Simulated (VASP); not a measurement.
# Geometry relaxation, with input and output: Be (part 1 of 2)

- system: Be (2 atoms in the cell)
- method: Kohn-Sham DFT of a periodic cell, PBE, VASP PAW PBE potentials, recommended, no spin polarisation (VASP 6.6.1)

The structure derives from an entry of the Crystallography Open Database.

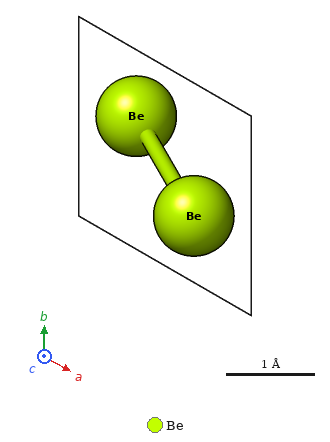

**Figure 1.** The structure as given in the input (ball-and-stick view of the cell of the calculation, along the c axis). An atom can appear more than once, as a periodic image. Near neighbours in the periodic cell (some may lie outside the picture): Be has 12 Be at 2.23 to 2.29 Å.

## INCAR
```
SYSTEM = Be
PREC = Accurate
ENCUT = 600
EDIFF = 1E-7
ISMEAR = 0
SIGMA = 0.1
LREAL = .FALSE.
LASPH = .TRUE.
NELM = 80
ALGO = Fast
ISIF = 3
LWAVE = .FALSE.
LCHARG = .FALSE.
GGA = PE
IBRION = 2
NSW = 90
EDIFFG = -0.005
```

## KPOINTS
```
regular mesh
0
G
  21 21 12
  0 0 0
```

## POSCAR
```
Be
1.0
    2.2858000000      0.0000000000      0.0000000000
   -1.1429000000      1.9795608700      0.0000000000
    0.0000000000      0.0000000000      3.5843000000
Be
2
Direct
    0.3333333300      0.6666666700      0.2500000000
    0.6666666700      0.3333333300      0.7500000000
```

Launch command:
```bash
cat potpaw_PBE.64/Be/POTCAR > POTCAR
mpirun -np 1 vasp_std > vasp.out
```

## OSZICAR
```
N       E                     dE             d eps       ncg     rms          rms(c)
DAV:   1    -0.166171989343E+01   -0.16617E+01   -0.19876E+03  4038   0.621E+02
DAV:   2    -0.754157251150E+01   -0.58799E+01   -0.56087E+01  6204   0.712E+01
DAV:   3    -0.758723062558E+01   -0.45658E-01   -0.44157E-01  5268   0.555E+00
DAV:   4    -0.758732801049E+01   -0.97385E-04   -0.97284E-04  5934   0.189E-01
DAV:   5    -0.758732805175E+01   -0.41254E-07   -0.41083E-07  5280   0.271E-03    0.119E+00
RMM:   6    -0.754439337836E+01    0.42935E-01   -0.47452E-03  4032   0.110E+00    0.731E-01
RMM:   7    -0.752690625237E+01    0.17487E-01   -0.64400E-03  4032   0.110E+00    0.248E-02
RMM:   8    -0.752691468034E+01   -0.84280E-05   -0.43795E-04  4032   0.310E-01    0.101E-02
RMM:   9    -0.752692102774E+01   -0.63474E-05   -0.28041E-05  4032   0.493E-02    0.364E-03
RMM:  10    -0.752691823863E+01    0.27891E-05   -0.23914E-06  4021   0.178E-02    0.178E-03
RMM:  11    -0.752691753535E+01    0.70328E-06   -0.29164E-07  3811   0.664E-03    0.464E-04
RMM:  12    -0.752691735984E+01    0.17551E-06   -0.49243E-08  3312   0.261E-03    0.572E-05
RMM:  13    -0.752691737185E+01   -0.12013E-07   -0.50905E-09  3105   0.111E-03
   1 F= -.75269174E+01 E0= -.75261024E+01  d E =-.752692E+01
       N       E                     dE             d eps       ncg     rms          rms(c)
DAV:   1    -0.753050358120E+01   -0.35862E-02   -0.13216E-02  5502   0.142E+00    0.461E-02
RMM:   2    -0.753047238047E+01    0.31201E-04   -0.18960E-05  4032   0.563E-02    0.290E-02
RMM:   3    -0.753046225777E+01    0.10123E-04   -0.10039E-05  4032   0.544E-02    0.109E-03
RMM:   4    -0.753046203889E+01    0.21889E-06   -0.58351E-07  4017   0.108E-02    0.622E-04
RMM:   5    -0.753046176555E+01    0.27333E-06   -0.42244E-08  3054   0.227E-03    0.121E-04
RMM:   6    -0.753046181582E+01   -0.50267E-07   -0.57547E-09  2746   0.126E-03
   2 F= -.75304618E+01 E0= -.75296780E+01  d E =-.354444E-02
       N       E                     dE             d eps       ncg     rms          rms(c)
DAV:   1    -0.753055658596E+01   -0.94820E-04   -0.43861E-04  6258   0.259E-01    0.847E-03
RMM:   2    -0.753055644621E+01    0.13975E-06   -0.54605E-07  3927   0.100E-02    0.533E-03
RMM:   3    -0.753055765903E+01   -0.12128E-05   -0.35152E-07  3933   0.103E-02    0.205E-04
RMM:   4    -0.753055762956E+01    0.29468E-07   -0.18512E-08  2608   0.201E-03
   3 F= -.75305576E+01 E0= -.75297802E+01  d E =-.364026E-02
       N       E                     dE             d eps       ncg     rms          rms(c)
DAV:   1    -0.753055695924E+01    0.69979E-06   -0.73665E-06  6498   0.336E-02    0.112E-03
RMM:   2    -0.753055708672E+01   -0.12748E-06   -0.93568E-09  2338   0.134E-03    0.707E-04
RMM:   3    -0.753055733008E+01   -0.24336E-06   -0.60300E-09  2143   0.136E-03    0.282E-05
RMM:   4    -0.753055732561E+01    0.44649E-08    0.00000E+00   894   0.301E-04
   4 F= -.75305573E+01 E0= -.75297807E+01  d E =-.363995E-02
       N       E                     dE             d eps       ncg     rms          rms(c)
DAV:   1    -0.753058235080E+01   -0.25021E-04   -0.26053E-04  5148   0.110E-01    0.601E-03
RMM:   2    -0.753058198501E+01    0.36580E-06   -0.10613E-06  3799   0.100E-02    0.364E-03
RMM:   3    -0.753058159134E+01    0.39367E-06   -0.84351E-08  3028   0.312E-03    0.118E-04
RMM:   4    -0.753058158285E+01    0.84830E-08   -0.45354E-09  2549   0.105E-03
   5 F= -.75305816E+01 E0= -.75298117E+01  d E =-.242572E-04
```

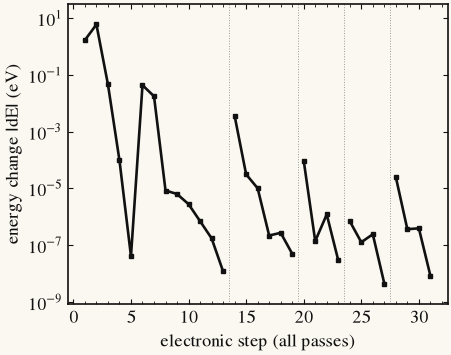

**Figure 2.** Convergence of the self-consistent field: energy change |dE| against the electronic step. Each stretch between dotted lines is the SCF of one geometry step of a relaxation. The 5 ionic steps take 4 to 13 electronic steps each. The density is held fixed in the first few steps, and dE rises again when its update begins.

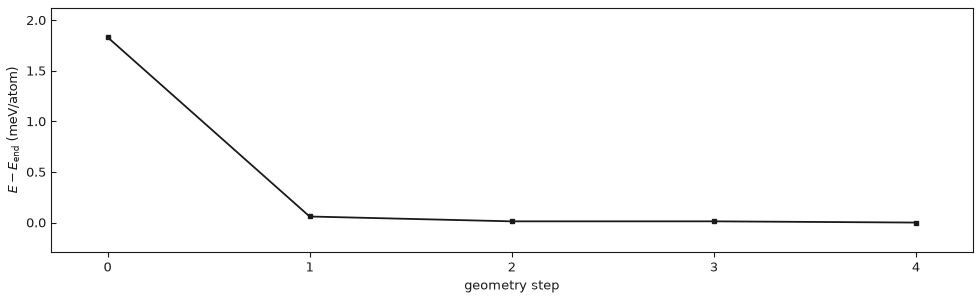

**Figure 3.** Progress of the relaxation, step by step (steps are counted from 0).

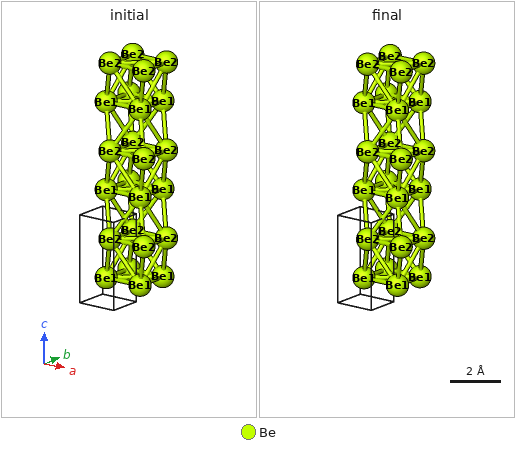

**Figure 4.** Before (left) and after (right) the relaxation, at one scale (ball-and-stick view of the cell of the calculation, repeated 2 × 2 × 3, seen slightly off an axis). After 4 geometry steps the energy has fallen by 1.8 meV per atom. All forces vanish by symmetry, so only the cell relaxes. The atoms keep their places relative to the cell (all moves are under 0.005 Å). Cell: a = b 2.286 → 2.263 Å (−1.0 %), c 3.584 → 3.568 Å (−0.5 %). Volume −2.4 %. Distances before and after: Be1–Be1 2.286 → 2.263 Å, Be1–Be2 2.226 → 2.211 Å. The space group stays P6_3/mmc (No. 194). (Atoms are counted from 1 in the order of the input.)

## Parts of OUTCAR
```
SYSTEM = Be
   PREC = Accurate
   ENCUT = 600
   EDIFF = 1E-7
   ISMEAR = 0
   LREAL = .FALSE.
   LASPH = .TRUE.
   NELM = 80
   ISIF = 3
   GGA = PE
   IBRION = 2
   NSW = 90
   EDIFFG = -0.005

 ion  position               nearest neighbor table
   1  0.333  0.667  0.250-   2 2.23   2 2.23   2 2.23   2 2.23   2 2.23   2 2.23
   2  0.667  0.333  0.750-   1 2.23   1 2.23   1 2.23   1 2.23   1 2.23   1 2.23

  LATTYP: Found a hexagonal cell.
 ALAT       =     2.2858000000
 C/A-ratio  =     1.5680724473

  Lattice vectors:

 A1 = (   2.2858000000,   0.0000000000,   0.0000000000)
 A2 = (  -1.1429000000,   1.9795608700,   0.0000000000)
 A3 = (   0.0000000000,   0.0000000000,   3.5843000000)

Analysis of symmetry for initial positions (statically):
=====================================================================
 Subroutine PRICEL returns:
 Original cell was already a primitive cell.

 Routine SETGRP: Setting up the symmetry group for a
 hexagonal supercell.

 Subroutine GETGRP returns: Found 24 space group operations
 (whereof 12 operations were pure point group operations)
 out of a pool of 24 trial point group operations.

The static configuration has the point symmetry D_3d.
 The point group associated with its full space group is D_6h.

Analysis of symmetry for dynamics (positions and initial velocities):
=====================================================================
 Subroutine PRICEL returns:
 Original cell was already a primitive cell.

 Routine SETGRP: Setting up the symmetry group for a
 hexagonal supercell.

 Subroutine GETGRP returns: Found 24 space group operations
 (whereof 12 operations were pure point group operations)
 out of a pool of 24 trial point group operations.

The dynamic configuration has the point symmetry D_3d.
 The point group associated with its full space group is D_6h.

 Subroutine INISYM returns: Found 24 space group operations
 (whereof 12 operations are pure point group operations),
 and found     1 'primitive' translations

----------------------------------------------------------------------------------------

                                     Primitive cell

  volume of cell :      16.2185

  direct lattice vectors                    reciprocal lattice vectors
     2.285800000  0.000000000  0.000000000     0.437483594  0.252581271  0.000000000
    -1.142900000  1.979560870  0.000000000     0.000000000  0.505162541  0.000000000
     0.000000000  0.000000000  3.584300000     0.000000000  0.000000000  0.278994504

  length of vectors
     2.285800000  2.285800002  3.584300000     0.505162542  0.505162541  0.278994504

  position of ions in fractional coordinates (direct lattice)
     0.333333330  0.666666670  0.250000000
     0.666666670  0.333333330  0.750000000

  ion indices of the primitive-cell ions
   primitive index   ion index
                 1           1
                 2           2

----------------------------------------------------------------------------------------

 KPOINTS: regular mesh

Automatic generation of k-mesh.
 Grid dimensions read from file:
 generate k-points for:   21   21   12

 Generating k-lattice:

  Cartesian coordinates                     Fractional coordinates (reciprocal lattice)
     0.020832552  0.012027680  0.000000000     0.047619048  0.000000000  0.000000000
     0.000000000  0.024055359  0.000000000     0.000000000  0.047619048  0.000000000
     0.000000000  0.000000000  0.023249542     0.000000000  0.000000000  0.083333333

  Length of vectors
     0.024055359  0.024055359  0.023249542

  Shift w.r.t. Gamma in fractional coordinates (k-lattice)
     0.000000000  0.000000000  0.000000000

 Subroutine IBZKPT returns following result:
 ===========================================

 Found    336 irreducible k-points:

 Following reciprocal coordinates:
            Coordinates               Weight
  0.000000  0.000000  0.000000      1.000000
  0.047619  0.000000  0.000000      6.000000
  0.095238  0.000000  0.000000      6.000000
  0.142857  0.000000  0.000000      6.000000
  0.190476  0.000000  0.000000      6.000000
  0.238095  0.000000  0.000000      6.000000
  0.285714  0.000000  0.000000      6.000000
  0.333333  0.000000  0.000000      6.000000
  0.380952  0.000000  0.000000      6.000000
  0.428571  0.000000  0.000000      6.000000
  0.476190  0.000000  0.000000      6.000000
  0.047619  0.047619  0.000000      6.000000
  0.095238  0.047619  0.000000     12.000000
  0.142857  0.047619  0.000000     12.000000
  0.190476  0.047619  0.000000     12.000000
  0.238095  0.047619  0.000000     12.000000
  0.285714  0.047619  0.000000     12.000000
  0.333333  0.047619  0.000000     12.000000
  0.380952  0.047619  0.000000     12.000000
  0.428571  0.047619  0.000000     12.000000
  0.476190  0.047619  0.000000      6.000000
  0.095238  0.095238  0.000000      6.000000
  0.142857  0.095238  0.000000     12.000000
  0.190476  0.095238  0.000000     12.000000
 [... further k-points ...]
   k-points           NKPTS =    336   k-points in BZ     NKDIM =    336   number of bands    NBANDS=      6
   number of dos      NEDOS =    301   number of ions     NIONS =      2
   total plane-waves  NPLWV =   9720
   dimension x,y,z NGX =    18 NGY =   18 NGZ =   30
   dimension x,y,z NGXF=    36 NGYF=   36 NGZF=   60
   ions per type =               2
   NGX,Y,Z   is equivalent  to a cutoff of  13.09, 13.09, 13.91 a.u.
   NGXF,Y,Z  is equivalent  to a cutoff of  26.18, 26.18, 27.83 a.u.
 SYSTEM =  Be
   PREC   = accura    normal or accurate (medium, high low for compatibility)
   ISTART =      0    job   : 0-new  1-cont  2-samecut
   ICHARG =      2    charge: 1-file 2-atom 10-const
   ISPIN  =      1    spin polarized calculation?
   LNONCOLLINEAR =      F non collinear calculations
   LSORBIT =      F    spin-orbit coupling
   LASPH  =      T    aspherical Exc in radial PAW
   ENCUT  =  600.0 eV  44.10 Ry    6.64 a.u.   4.57  4.57  7.16*2*pi/ulx,y,z
   NELM   =     80;   NELMIN=  2; NELMDL= -5     # of ELM steps
   EDIFF  = 0.1E-06   stopping-criterion for ELM
   LREAL  =      F    real-space projection
   EDIFFG = -.5E-02   stopping-criterion for IOM
   NSW    =     90    number of steps for IOM
   IBRION =      2    ionic relax: 0-MD 1-quasi-New 2-CG
   NFREE  =      1    steps in history (QN), initial steepest desc. (CG)
   ISIF   =      3    stress and relaxation
   ISYM   =      2    0-nonsym 1-usesym 2-fastsym
   POTIM  = 0.5000    time-step for ionic-motion
   TEBEG  =    0.0;   TEEND  =   0.0 temperature during run
   PSTRESS=    0.0 pullay stress
   NELECT =       4.0000    total number of electrons
   NUPDOWN=      -1.0000    fix difference up-down
   EMIN   =  10.00;   EMAX   =-10.00  energy-range for DOS
   EFERMI =   0.00;   METHOD = LEGACY
   ISMEAR =     0;   SIGMA  =   0.10  broadening in eV -4-tet -1-fermi 0-gaus
   EFERMI_NEDOS =   21; number of points for ismear=-14 and -15
   IALGO  =     68    algorithm
   IMIX   =      4    mixing-type and parameters
     AMIX     =   0.40;   BMIX     =  1.00
     AMIX_MAG =   1.60;   BMIX_MAG =  1.00
  volume/ion in A,a.u.               =       8.11        54.72
  Fermi-wavevector in a.u.,A,eV,Ry     =   1.026655  1.940096 14.340808  1.054020
  Thomas-Fermi vector in A             =   2.160559
   LORBIT       =      0    0 simple, 1 ext, 2 COOP (PROOUT), +10 PAW based schemes
   GGA     = PE    functional components
   LHFCALC =     F    Hartree Fock is set to
   AEXX    =    0.0000 exact exchange contribution
   IVDW    =     0    specifies the selected vdW correction
   LEPSILON=     F    determine dielectric tensor
   LRPA    =     F    only Hartree local field effects (RPA)
 conjugate gradient relaxation of ions
 non-spin polarized calculation
 RMM-DIIS sequential band-by-band and
 Gauss-broadening in eV      SIGMA  =   0.10
  energy-cutoff  :      600.00
  volume of cell :       16.22
 maximum number of plane-waves:       556
   NGX =  9   NGY =  9   NGZ = 15

--------------------------------------- Ionic step        1  -------------------------------------------

 number of electron       4.0000000 magnetization

 Free energy of the ion-electron system (eV)
  ---------------------------------------------------
  ext. energy  EPLUGINS =         0.00000000
  ---------------------------------------------------
  free energy    TOTEN  =        -7.52691737 eV

  energy without entropy =       -7.52528745  energy(sigma->0) =       -7.52610241

------------------------ aborting loop because EDIFF is reached ----------------------------------------
```

The PBE cell relaxation behind this (2 atoms in its input) needed 45 s of wall time on one MPI rank of Intel Xeon Platinum 8488C (Sapphire Rapids). The host was shared, so the time is rough.
